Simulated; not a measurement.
# Run report: Te, single-point calculation

- system: Te (P-1, 1 atom in the cell)
- method: DFT PBEsol, scalar-relativistic, plane waves, PAW, no spin polarisation

The structure derives from a Materials Project entry. Figures and captions count atoms from 1; the log counts them from 0 in places.

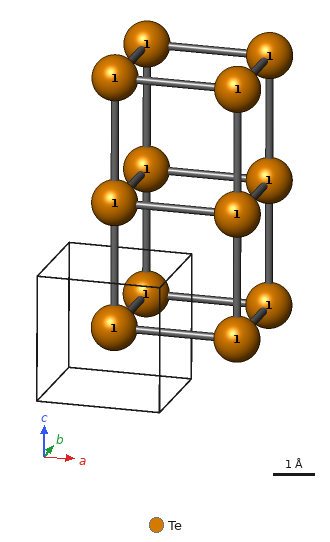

The structure (ball-and-stick view of the cell of the calculation, repeated 2 × 2 × 3, seen slightly off an axis; atoms are numbered from 1 in the order of the input). Near neighbours in the crystal (not all of them lie inside the picture): Te has 6 Te at 3.11 to 3.23 Å.

**Input file**
```yaml
crystal:
  lattice:
    - [2.2091240911, 1.2993919001, 1.765665985]
    - [-2.2921014887, 1.2993919001, 1.8707696023]
    - [-0.0414886988, -2.5987838001, 1.8182177937]
  atoms:
    - { symbol: Te, position: [0.5, 0.5, 0.5] }
basis:
  ecutwfc: 420
kpoints:
  mp_grid: { grid: [15, 15, 15] }
hamiltonian:
  xc: pbesol
  pseudopotentials: { kind: paw }
scf:
  occupations: { method: gaussian, width: 0.15 }
output:
  forces: true
  stress: true
  eigenvalues: true
  write_density: true
  write_potential: true
  elf: true
  volumetric_format: npy
```

Machine: 1 thread of Arm Neoverse N1, 98 GiB of memory available, shared host.

Run as:
```bash
dft run input.yaml --threads 1 --pin off --max-ram 2048MiB --backend cpu --events-out ev --progress --plain --runs-dir out
```

**What the program printed**
```
Engine: dft, aarch64-unknown-linux-gnu
Pseudopotentials: kind: paw
Pseudopotential: Te, paw, valence charge 16, recommended cutoff 420 eV (normal), Te.paw
Functional definition: PBEsol
  exchange = pbesol_x
  correlation = pbesol_c
Crystal: 1 atoms, lattice volume = 31.886 Å³
Basis set: ecut = 420 eV, 621 PW (Γ), exchange–correlation on 48×48×48 points (8 copies of the dense FFT grid, shifted against one another)
Bands: 12, of which v1, the nominal top of the filled ones, is band 8 counted from 1 (7 counted from 0)
Symmetry: 2 space group operations
Space group: P-1 (ITA 2), of the structure as read, at distance tolerance 3.2e-5 Å
k-points: 1688 of 3375
Non-local potential: Te, projectors of the file, l = 0: 2, l = 1: 2, l = 2: 2, l = 3: 2
PAW form: soft (Blöchl's): semilocal exchange-correlation on the pseudo side does not see the compensation charge
PAW frozen core: Te, regenerated for the run's functional, and the local potential with it (the file was generated under x = pbe(κ = 0.804, μ = 0.2195149727645171), c = pbe(β = 0.06672455060314922))
PAW one-centre angular grid: Te, 590 points (default); XC on 64 Gauss nodes
Initial density: superposition of atomic densities (neutral atoms: chi_scale 0, normalization atom), corrected by the library's trained network
Initial wavefunctions: pseudopotential atomic-orbital guess
Functional: x = pbesol(κ = 0.804, μ = 0.12345679012345678), c = pbesol(β = 0.046)
SCF iter   1: F=—  HF=-6901.490465 eV  |F-HF|=—  |Δ(HF+E_count)|=         —  Δρ=1.64e-3  dr2=3.43e-4  ethr=1.77e-3  ⟨swp⟩=5.2  Hψ=121792  notcnv=0
preconditioner: auto → none  [metal: Δε(μ)=0.003 eV  Ē_g=12.147 eV  σ=0.150 eV  W_gap=0.01  n_scr=6 (ndim 8)  ℏωp=16.1 eV  f_vac=0.019  D(μ)=0.48/eV (n_scr^D=0)  sad-step TF]
SCF iter   2: F=—  HF=-6901.489601 eV  |F-HF|=—  |Δ(HF+E_count)|=   8.65e-4  Δρ=9.31e-4  dr2=1.45e-4  ethr=2.15e-6  ⟨swp⟩=2.6  Hψ=45589  notcnv=0
SCF iter   3: F=—  HF=-6901.489618 eV  |F-HF|=—  |Δ(HF+E_count)|=   1.72e-5  Δρ=2.55e-4  dr2=2.59e-5  ethr=9.04e-7  ⟨swp⟩=2.0  Hψ=33625  notcnv=0
SCF iter   4: F=—  HF=-6901.489600 eV  |F-HF|=—  |Δ(HF+E_count)|=   1.78e-5  Δρ=5.69e-5  dr2=9.63e-7  ethr=1.62e-7  ⟨swp⟩=2.0  Hψ=33610  notcnv=0
iter 5 did not close the SCF: its close was put off for the readings that it lacked (scf_convergence_deferred on its scf_iter line)
SCF iter   5: F=-6901.489600 eV  HF=-6901.489600 eV  |F-HF|=2.58e-9  |Δ(HF+E_count)|=   4.43e-8  Δρ=8.60e-6  dr2=2.02e-8  ethr=6.02e-9  ⟨swp⟩=2.0  Hψ=33738  notcnv=0
SCF iter   6: F=-6901.489600 eV  HF=-6901.489600 eV  |F-HF|=2.14e-9  |Δ(HF+E_count)|=   9.73e-9  Δρ=2.33e-6  dr2=2.20e-9  ethr=1.26e-10  ⟨swp⟩=6.9  Hψ=128842  notcnv=0
SCF 1 converged in 6 iterations: F = -6901.489600 eV  dr2 = 2.20e-9
  greatest PAW one-centre occupation: 0.998 electrons in one spin orbital (limit 2), on the Te atom at site 0 (counted from 0), in its partial waves of l = 2
```

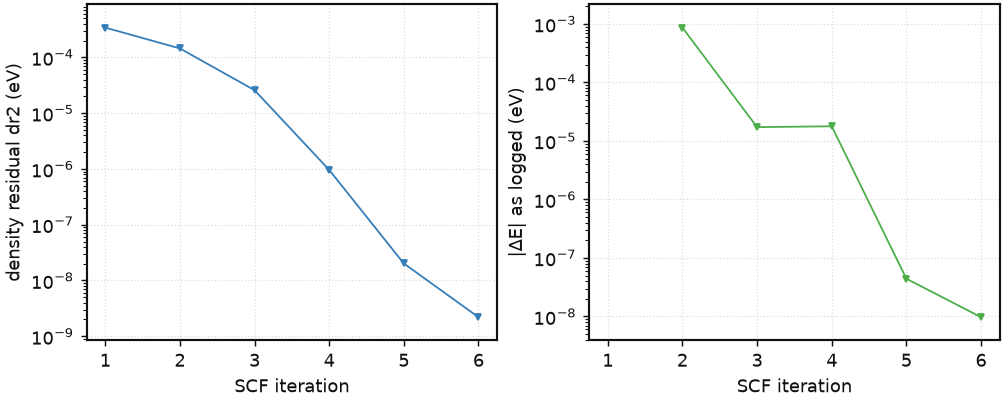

Convergence of the self-consistent field: density residual dr2 and size of the energy change against the SCF iteration. The residual falls at every step.

```
SCF converged after 6 iterations
Free energy (F): -6901.489600 eV
Harris-Foulkes:  -6901.489600 eV  (|F-HF|=2.14e-9)
Internal energy: -6901.484168 eV  (E = F + TS)
E sigma→0 (E₀):  -6901.486884 eV
Entropy (-TS):   -0.005432 eV (-5.432 meV/atom)
Fermi energy:    9.610520 eV
--- Per-component energies (eV) ---
  E_band       = -253.777319
  E_kinetic    = 180.438336
  E_local      = -1193.348545  (includes V_loc(G=0)·N_el)
  E_nonlocal   = -308.144920
  E_hartree    = 775.410972
  E_xc         = -123.342542
  E_vxc        = -104.084311  (∫ρ·V_xc dr)
  E_paw        = -4584.218203  (= ΣΔE_a)
  E_vpaw       = -379.461889  (= ΣTr[D̂ρ^β])
  E_aug_tail   = -0.000197  (compensation charges beyond the density's cutoff)
  E_ewald      = -1648.653885
  E_core_change = 0.374815  (= ΣΔE_core)
  E_smearing   = -0.005432  (= −TS)
  E_closure    = -0.000000  (closes the sum)
  Σ components = -6901.489600   (vs F -6901.489600, Δ=0.00e0)
--- Forces (eV/Å), atoms counted from 1 ---
  atom   1  Te     0.00000000     0.00000000     0.00000000
  max |Σ_I F_I| component: 0.00e0 eV/Å
--- Stress (GPa, compression-positive) ---
       -1.111141       0.897388       1.351264
        0.897388      -1.070592       0.013279
        1.351264       0.013279      -1.089998
  P = ⅓ Tr σ = -1.0906 GPa (-10.906 kbar)
--- Band table (eV; the first three rows and the last of 1688) ---
  k-point 0: bands = ["-27.7439", "-27.7136", "-27.6684", "-27.6636", "-27.6552", "-4.2040", "10.3977", "10.8214", "11.2984", "15.4002", "15.7820", "16.3693"]
  k-point 1: bands = ["-27.7426", "-27.7120", "-27.6690", "-27.6638", "-27.6558", "-4.1500", "10.1783", "10.4497", "11.3421", "15.4550", "16.2825", "16.6826"]
  k-point 2: bands = ["-27.7397", "-27.7069", "-27.6708", "-27.6644", "-27.6573", "-3.9905", "8.8553", "10.5905", "11.4816", "15.6173", "16.5169", "18.2738"]
  k-point 1687: bands = ["-27.7104", "-27.6893", "-27.6841", "-27.6609", "-27.6553", "-2.1287", "3.5402", "11.5025", "11.9064", "17.7599", "18.3696", "18.8776"]
```

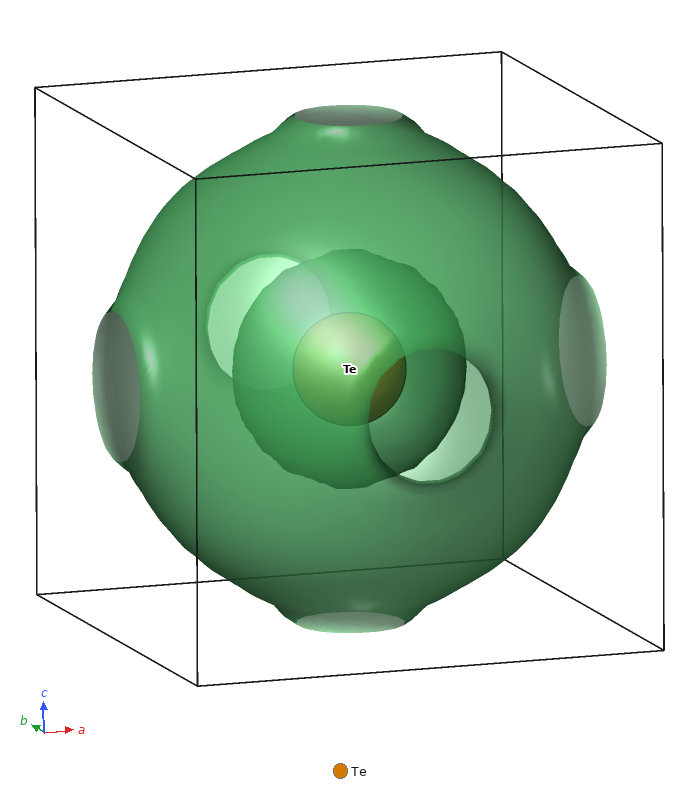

Isosurface of the ELF at 0.4 (green), seen slightly off an axis. Only the valence region is drawn (cores and ρ < 0.01 e/Å³ removed). Sticks mark near contacts. The outline is the cell set on symmetry axes. The ELF exceeds this value in one network that runs through the whole crystal, counted in one cell of 1 atoms.  Values along the shortest contacts: Te–Te (3.11 Å): the ELF is about 0.50 at the midpoint. Te–Te (3.17 Å): the ELF is about 0.45 at the midpoint. In a PAW calculation such maps are meaningful between the atoms, not at the nuclei.

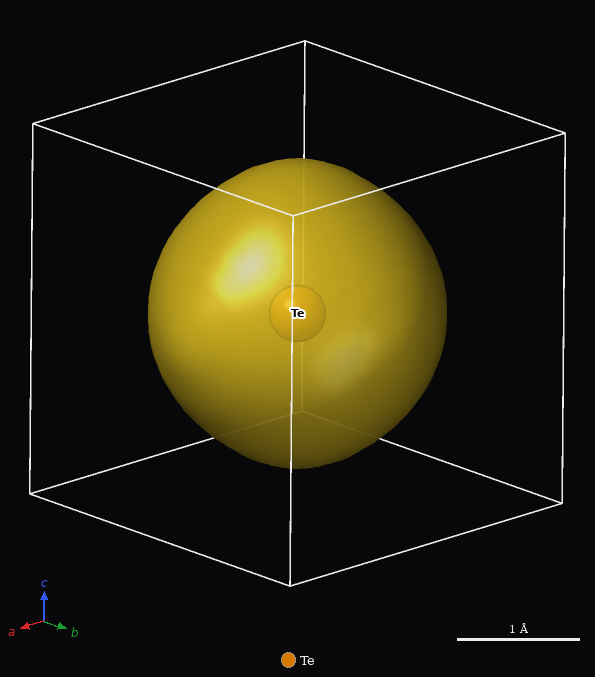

Isosurface of the valence electron density at 0.3 e/Å³ (yellow), seen at an oblique angle. Sticks mark near contacts. The outline is the cell set on symmetry axes. At this value the density breaks into separate islands; it holds about 80 % of the electrons treated as valence. It is pinched off along the Te–Te (3.11 Å), Te–Te (3.17 Å) and Te–Te (3.23 Å) contacts. On the grid the lowest density along these lines, outside the cores, is 0.26 e/Å³ (Te–Te, 3.11 Å), 0.24 e/Å³ (Te–Te, 3.17 Å) and 0.22 e/Å³ (Te–Te, 3.23 Å).

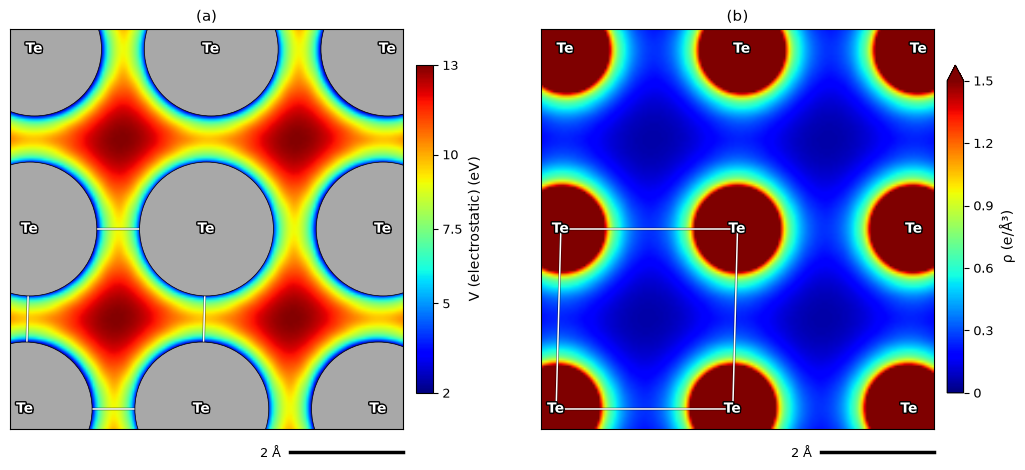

(a) electrostatic potential energy of an electron; (b) valence charge density (pseudo) on the (001) plane of the conventional cell. Grey discs, where drawn, cover atomic cores. Te–Te (3.11 Å): ρ is about 0.26 e/Å³ halfway. Te–Te (3.17 Å): ρ at the midpoint is about 0.24 e/Å³. Away from the nuclei the density in this plane falls to 0.06 e/Å³ at its lowest. Outside the cores the potential energy rises away from the atoms and is highest about 2.2 Å from the nearest atoms; outside the discs it spans about 10 eV, and its zero is arbitrary.

**Summary**

| quantity | value |
| --- | --- |
| outcome | converged |
| space group (tolerance 0.01 Å) | P-1 (2) |
| electrons treated | 16 |
| free energy | −6901.4896 eV |
| Fermi energy | 9.611 eV |
| gap on the k-point mesh | none (metallic) |
| pressure | −1.09 GPa |
| largest force (length of the vector) | under 0.001 eV/Å |
| wall time | 80 s |
| peak memory | 0.8 GiB |
